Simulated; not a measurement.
# Formation energy and levels of the substitutional impurity Te_H in AlH3 (R-3c)

Charge states of Te_H in AlH3 (R-3c), set against the band edges. Model: a cell of 64 host atoms with 1 H taken out and 1 Te put in.

Program: an electronic-structure code. Level of theory: place-levels on r2SCAN runs: charge-transition levels and formation energies with image-charge correction and potential alignment at the atomic sites. Results are calculated unless marked as measured.

## (1) Set-up

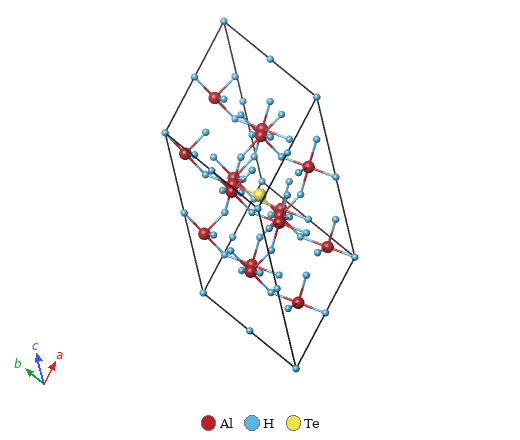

The starting structure, seen from a free direction (aluminium red, hydrogen blue, tellurium yellow). Bonds to atoms that aren't drawn are left out. Some periodic images of atoms are drawn too.

The cell holds 64 atoms: 16 Al, 47 H and 1 Te. Its edges and angles: a = 9.364 Å, b = 9.364 Å, c = 9.364 Å, α = 56.5°, β = 56.5°, γ = 56.5°. It derives from AlH3 (space group R-3c). Nearest the centre at fractional (0.375, 0.561, 0.689): Te28 at 0.00 Å, Al25 at 1.71 Å, Al58 at 1.71 Å, H31 at 2.41 Å, H23 at 2.41 Å, H29 at 2.41 Å, H13 at 2.41 Å, H32 at 2.42 Å.

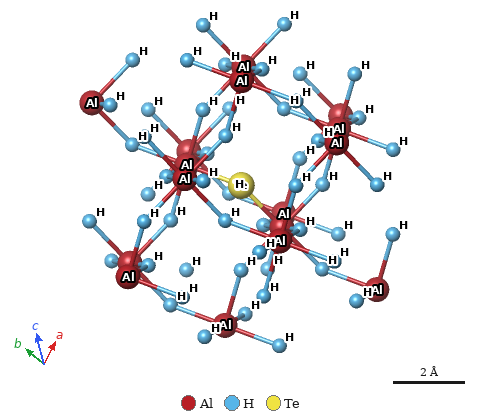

The atoms within 5 Å of the centre. Bonds to atoms that aren't drawn are left out.

Known beforehand: the electronic dielectric constant, (4.62, 4.62, 4.82), and the static one, (11.29, 11.29, 13.67), computed on the host (DFPT, PBEsol, on the r2SCAN cell), and a cell off the functional's own equilibrium shifts the ionic part.

The cell's shortest repeat is 8.9 Å.

## (2) What was run first

Levels follow from differences of total energies between charge states, each relaxed by itself.

Each atom starts 0.05 Å or so off its site in a random direction: a symmetric start keeps its symmetry, and would miss off-centre moves and Jahn–Teller distortions. Forces are taken at the zone centre alone. The cell holds 1 electron more than the neutral one, with a uniform background that keeps it neutral on the whole.

The sampling was tested on the host first: at the k-points planned (1x1x1 Gamma-centred) its energy lies 0.024 eV an atom from the dense-mesh value, so the final energies take a denser sampling.

One state's input; the others differ in charge, spin, start and seed, and in occupations where the table says so.

The input, qm1.relax_smeared/input.yaml:

```yaml
crystal:
  lattice:
    - [4.43282735, 2.5592941, 7.84086127]
    - [-4.43282735, 2.5592941, 7.84086127]
    - [0.0, -5.11858809, 7.8408613]
  atoms:
    - { symbol: Al, position: [0.25, 0.25, 0.25] }
    - { symbol: Al, position: [0.0, 0.0, 0.0] }
    - { symbol: H, position: [0.18866411, 0.375, 0.06133589] }
[... 5 atom lines left out ...]
    - { symbol: Al, position: [0.25, 0.25, 0.75] }
[... 3 atom lines left out ...]
    - { symbol: H, position: [0.43866411, 0.31133589, 0.625] }
    - { symbol: H, position: [0.125, 0.43866411, 0.81133589] }
[... 3 atom lines left out ...]
    - { symbol: Al, position: [0.0, 0.5, 0.0] }
[... 4 atom lines left out ...]
    - { symbol: H, position: [0.31133589, 0.625, 0.43866411] }
[... 1 atom line left out ...]
    - { symbol: Al, position: [0.25, 0.75, 0.75] }
[... 1 atom line left out ...]
    - { symbol: H, position: [0.18866411, 0.875, 0.56133589] }
    - { symbol: Te, position: [0.375, 0.56133589, 0.68866411] }
    - { symbol: H, position: [0.43866411, 0.81133589, 0.625] }
    - { symbol: H, position: [0.125, 0.93866411, 0.81133589] }
    - { symbol: H, position: [0.31133589, 0.625, 0.93866411] }
    - { symbol: H, position: [0.06133589, 0.68866411, 0.875] }
[... 8 atom lines left out ...]
    - { symbol: Al, position: [0.75, 0.25, 0.75] }
[... 1 atom line left out ...]
    - { symbol: H, position: [0.68866411, 0.375, 0.56133589] }
[... 2 atom lines left out ...]
    - { symbol: H, position: [0.625, 0.43866411, 0.81133589] }
[... 1 atom line left out ...]
    - { symbol: H, position: [0.56133589, 0.18866411, 0.875] }
[... 1 atom line left out ...]
    - { symbol: Al, position: [0.5, 0.5, 0.0] }
[... 5 atom lines left out ...]
    - { symbol: H, position: [0.56133589, 0.68866411, 0.375] }
[... 1 atom line left out ...]
    - { symbol: Al, position: [0.5, 0.5, 0.5] }
[... 5 atom lines left out ...]
    - { symbol: H, position: [0.56133589, 0.68866411, 0.875] }
  host:
    repeats: [2, 2, 2]
    atoms:
      - { symbol: Al, position: [0.5, 0.5, 0.5] }
      - { symbol: Al, position: [0.0, 0.0, 0.0] }
      # ... 6 more atoms of the perfect host
total_charge: -1
basis:
  ecutwfc: 500
  xc_grid: 2
hamiltonian:
  xc: r2scan
kpoints:
  mp_grid: { grid: [1, 1, 1] }
scf:
  occupations: { method: fermi_dirac, width: 0.01 }
  max_iter: 80
output:
  forces: true
  charged_corrections:
    epsilon: [4.62, 4.62, 4.82]
    static_epsilon: [11.29, 11.29, 13.67]
    defect_position: [0.375, 0.561336, 0.688664]
relax:
  f_tol: 0.01
  max_steps: 80
  random_displacement: { amplitude: 0.05, seed: 8024 }
checkpoint:
  write: "../qm1.relax_smeared.run"
  compress: false
  write_wavefunctions: true
  write_every: 100000
```

Launch:

```console
dft run input.yaml --threads 4 --pin off --max-ram 7536MiB --backend cpu --events-out ev --progress --plain --runs-dir out
```

The relaxed structure is kept and the sampling changed to a 2×2×2 shifted mesh.

The run of this state that the levels use, under r2SCAN:

The input, qm1.point/input.yaml:

```yaml
crystal:
  checkpoint: "../qm1.relax_smeared.run"
  host: checkpoint
total_charge: -1
basis:
  ecutwfc: 500
  xc_grid: 2
hamiltonian:
  xc: r2scan
kpoints:
  mp_grid: { grid: [2, 2, 2], shift: [0.5, 0.5, 0.5] }
scf:
  occupations: { method: fermi_dirac, width: 0.01 }
  max_iter: 80
output:
  forces: true
  eigenvalues: true
  charged_corrections:
    epsilon: [4.62, 4.62, 4.82]
    static_epsilon: [11.29, 11.29, 13.67]
    defect_position: [0.375, 0.561336, 0.688664]
  eigenstates: { localisation: true }
  populations: true
  band_densities: [{ bands: [v1, v1] }, { bands: [c1, c1] }]
  write_density: true
  write_potential: true
  volumetric_format: npy
  elf: true
checkpoint:
  read: "../qm1.relax_smeared.run"
  write: "../qm1.point.run"
  compress: false
  write_wavefunctions: false
  write_every: 100000
```

Relaxations under r2SCAN at the zone centre alone; times on 4 threads of Arm Neoverse V2, shared host:

| charge | moment (μB) | occupations | outcome | steps | largest displacement against the far atoms (Å) | time |
| --- | --- | --- | --- | --- | --- | --- |
| −1 | 0 | fermi-dirac | converged | 15 | 0.68 | 52 s |
| 0 | 1 | fermi-dirac | converged | 10 | 0.73 | 89 s |

Single points under r2SCAN at a 2×2×2 shifted mesh; times on 4 threads of Arm Neoverse V2, shared host:

| charge | moment (μB) | occupations | outcome | time |
| --- | --- | --- | --- | --- |
| −1 | 0 | fermi-dirac | converged | 23 s |
| 0 | 1 | fermi-dirac | converged | 71 s |

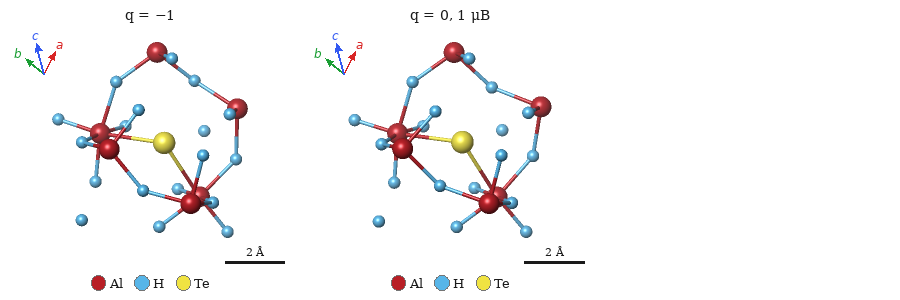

The structures near the centre after relaxation with r2SCAN, by charge. Bonds to atoms that aren't drawn are left out.

Distances (Å) from Te28 to the nearest atoms after relaxation with r2SCAN:

| charge | moment (μB) | 1. | 2. | 3. | 4. | 5. | 6. |
| --- | --- | --- | --- | --- | --- | --- | --- |
| −1 | 0 | Al 2.44 | Al 2.44 | H 2.57 | H 2.57 | H 2.72 | H 2.73 |
| 0 | 1 | Al 2.46 | Al 2.46 | H 2.47 | H 2.47 | H 2.54 | H 2.54 |

## (3) Levels against the band edges, r2SCAN

A charged cell interacts with its images and the background, and its potential has another zero than the host's. place-levels removes the first by a point-charge model, screened by the static dielectric constant since the ions have relaxed around the charge, and the second by comparing potentials at atoms far from the defect.

The host is a run of the defect-free crystal in the same cutoffs, grids and k-points, so that basis and sampling errors cancel in part in the differences. The host is run in a cell of 8 atoms on a matching mesh. Its band edges are searched through the zone by a band path, so the gap is smaller than, or equal to, that on the mesh. Chemical potentials are energies per atom of H (H2 molecule) and Te (trigonal tellurium), run with the same functional and cutoff.

The input, levels.point.yaml:

```yaml
host:
  run: host.point.run
states: [qm1.point.run, q0_M1.point.run]
geometry_from:
  qm1.point.run: qm1.relax_smeared.run
  q0_M1.point.run: q0_M1.relax_smeared.run
  host.point.run: host.relax.run
chemical_potentials:
  H:
    energy: -15.945667
    dataset: "<sha256 of the dataset>"
  Te:
    energy: -6994.822915
    dataset: <sha256 of the dataset>
epsilon: [4.62, 4.62, 4.82]
static_epsilon: [11.29, 11.29, 13.67]
vertical:
  - { from: qm1.point.run, to: qm1.point_neutral.run }
```

Launch:

```console
dft place-levels levels.point.yaml -- --threads 4 --pin off --max-ram 7536MiB
```

Numbers of over 12 decimals in the logs are rounded to 6 here.

Output:

```text
[... repeated set-up lines and file paths are left out, and long positions are rounded to six places ...]
(0/-1) 2.622 eV above the valence edge, 0.417 eV under the conduction edge
formation energy of charge 0: +4.875 eV with the Fermi level at the valence edge
formation energy of charge -1: +7.497 eV with the Fermi level at the valence edge
vertical -1 to 0: no energy, since no alignment is typed
  the change from vertical[0].from (qm1.point.run) to vertical[0].to (qm1.point_neutral.run): by its potential at epsilon [4.62, 4.62, 4.82] it stands at 0.375 0.467 0.784, with an rms radius of about 1.9 Å (1.5 0.9 0.9 Å across the planes of the cell's [...]
  edges by r2scan, gap 3.039 eV; the host is sampled to repeats of 17.73 Å
  the defect's cells are sampled to repeats of 17.73 Å, like sampling
  charge 0: +0.000 eV for its dipole among its images, +0.000 omitted
  charge -1: -16386.8372 eV with its correction of -0.591 eV, at epsilon [11.29, 11.29, 13.67], aligned at sites: +0.8044 eV, mean over 4 atomic sites at or beyond 4.43 Å from the defect at [0.3750, 0.5613, 0.6887], with +0.000000 for the charge's moments and [...]
  of states[1] (q0_M1.point.run): its alignment with the host at atomic sites is doubtful: the cell is too small to show whether the defect's potential has decayed: take a larger one; [...]
  of states[0] (qm1.point.run): it parts from the run at its places by a charge that spreads by about 1.5 Å along one vector (1.3 Å or more is wide), by its potential at epsilon [4.62, 4.62, 4.82], taken for that of held ions (one typed too small widens it), [...]
  of vertical[0].from (qm1.point.run): its sublattices stand up to 0.0397 Å off the host's, which by the two runs' forces adds about +0.04 eV to its energy against the host's, and moves the band edges: relax the crystal first, and build the cells on it; [...]
  of vertical[0].to (qm1.point_neutral.run): stability_check_not_made
```

Run time: 0.16 s. Hardware: 4 threads of Arm Neoverse V2, shared host.

Levels between the charges placed, in eV above the valence top:

|  | gap (eV) | (0/−1) |
| --- | --- | --- |
| r2SCAN | 3.04 | 2.62 |

Corrections by state:

| charge | moment (μB) | image terms and alignment (eV) | band filling (eV) | ε used | over the lowest of its charge, as the program ranks them, band filling apart (eV) |
| --- | --- | --- | --- | --- | --- |
| 0 | 1.0 | 0.000 | - | - | 0.000 |
| −1 | 0.0 | -0.591 | - | principal values (11.29, 11.29, 13.67) | 0.000 |

The charged structures listed were also run neutral, and place-levels reads from each pair, by the potential or the spins, how wide the charge is by which they differ; that can be the carrier of either run.

| charge | rms radius (Å) | spread where it is widest against the cell (Å) | wide from (Å) | reading |
| --- | --- | --- | --- | --- |
| −1 | 1.9 | 1.49 | 1.26 | wide |

The neutral runs of these pairs need not share the spin of the lowest neutral state, and very wide values only mean spread over the cell.

From the program's caveats on the states, each cut to its opening words:

- charge 0 (1 μB), −1: its alignment with the host at atomic sites is doubtful: the cell is too small to show whether the defect's potential has decayed: take a larger one
- charge 0 (1 μB), −1: its alignment with the host at atomic sites is doubtful: the bonds of the host's hydrogens, which are not read, differ in the charged cell from the host's by [...]
- charge 0 (1 μB): its sublattices stand up to 0.0580 Å off the host's, which by the two runs' forces adds about +0.07 eV to its energy against the host's, and moves the band [...]
- charge 0 (1 μB): flagged: stability check not made
- charge −1: it parts from the run at its places by a charge that spreads by about 1.5 Å along one vector (1.3 Å or more is wide), by its potential at epsilon [4.62, 4.62, [...]
- charge −1: the host's ions (past the first shell or, of a walk that freed a part, those that it held) aren't shown at rest: they stand up to 0.468 Å off their sites, 2.74 [...]
- charge −1: its sublattices stand up to 0.0397 Å off the host's, which by the two runs' forces adds about +0.04 eV to its energy against the host's, and moves the band [...]

Chemical potentials of the elements' reference phases, run alike. Formation energies (elemental references), with the Fermi level at the valence top and at the conduction bottom (gap 3.04 eV):

| charge | at valence top (eV) | at conduction bottom (eV) | correction included (eV) |
| --- | --- | --- | --- |
| 0 | 4.87 | 4.87 | 0.00 |
| −1 | 7.50 | 4.46 | -0.59 |

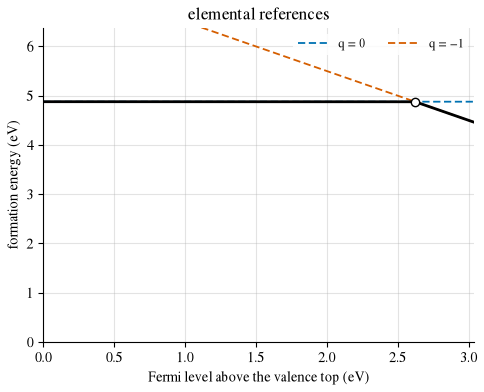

Formation energy against Fermi level; the thick line follows the lowest charge state and circles mark the transition levels.

The charge transition levels (eV, zero at the valence-band top of the host):

|  | conduction bottom | valence top |
| --- | --- | --- |
| Te_H | 3.04 | 0.00 |

|  | level | energy (eV) |
| --- | --- | --- |
| Te_H | (0/−1) | 2.62 |

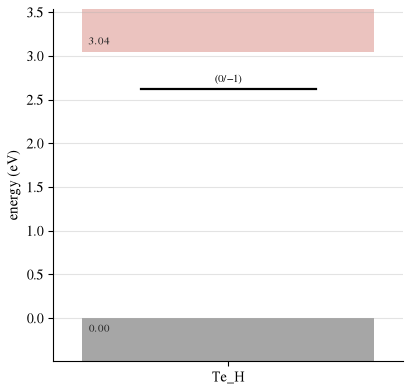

Charge transition levels. Shaded: valence and conduction bands.

## (4) Effect of the sampling

The relaxations' own energies give the levels at their sampling, for comparison.

The input, levels.relax_mesh.yaml:

```yaml
host:
  run: host.relax.run
states: [qm1.relax_smeared.run, q0_M1.relax_smeared.run]
chemical_potentials:
  H:
    energy: -15.945667
    dataset: "<sha256 of the dataset>"
  Te:
    energy: -6994.822915
    dataset: <sha256 of the dataset>
```

Launch:

```console
dft place-levels levels.relax_mesh.yaml -- --threads 4 --pin off --max-ram 7536MiB
```

Output:

```text
(0/-1) 2.222 eV above the valence edge, 0.798 eV under the conduction edge
formation energy of charge 0: +3.639 eV with the Fermi level at the valence edge
formation energy of charge -1: +5.862 eV with the Fermi level at the valence edge
  edges by r2scan, gap 3.020 eV; the host is sampled to repeats of 8.87 Å
[... the lines on each state left out ...]
```

Run time: 0.07 s. Hardware: 4 threads.

Levels between neighbouring charges, in eV above the valence top:

|  | gap (eV) | (0/−1) |
| --- | --- | --- |
| the zone centre alone | 3.02 | 2.22 |
| a 2×2×2 shifted mesh | 3.04 | 2.62 |

Going from the zone centre alone to a 2×2×2 shifted mesh moves the levels that carry no band-filling term by up to 0.40 eV and formation energies against the elements by up to 1.64 eV.

## (5) Results

| Item | Value |
| --- | --- |
| gap of the host | 3.04 eV (r2SCAN) |
| level (0/minus 1) | 2.62 eV above the valence top |
| lowest of the charges placed, just above the valence top (0.02 eV) | 0 |
| lowest of the charges placed, just below the conduction bottom (0.02 eV) | −1 |
| lowest formation energy at mid-gap of the charges run, elemental references | 4.87 eV |

In words: Of the charges placed (−1 and 0), the lowest changes at 2.62 eV (0/−1) above the valence top, in a gap of 3.04 eV. (0/−1) lies nearer to a band edge than the share of the finite-size correction in it (0.59 eV), and that correction holds for a localised charge alone. Charges above 0 and below −1 were not placed, so these runs say nothing of levels that involve them. States placed: 0 at 1 μB; −1 at 0 μB. Other spin states or structures, where not listed, weren't placed. Te is taken at its element; compounds, which aren't counted here, bound the chemical potentials and would shift these formation energies. Going from the zone centre alone to a 2×2×2 shifted mesh moves the levels that carry no band-filling term by up to 0.40 eV and formation energies against the elements by up to 1.64 eV. The program doubts the alignment of potentials for at least one state, a sign that the cell is small. Keep in mind: the images are only 8.9 Å apart; r2SCAN makes the gap too small and tends to spread out bound carriers; spin–orbit coupling, which can matter with heavy atoms, is left out; force components of up to 0.39 eV/Å remain in a run at the final settings.

[Logs are printed without paths, hosts, clocks, repeated set-up lines and the standing remarks that a program may print on its own settings, such as how far it seeks lower states.]

[Hosts, paths, dates, database ids (printed as entryN), source tags and the programs' standing remarks are cut or masked in the printed files.]

[Where a table of states has a column of steps, it counts the stored structures, which are thinned; the runs took as many ionic steps or more.]

[A defect's name tells the site on which it was built; relaxed atoms can leave that site.]

[For some hosts the program warned that the k-mesh of the response run may be too coarse for force constants and the static dielectric constant; such warnings are not shown here.]
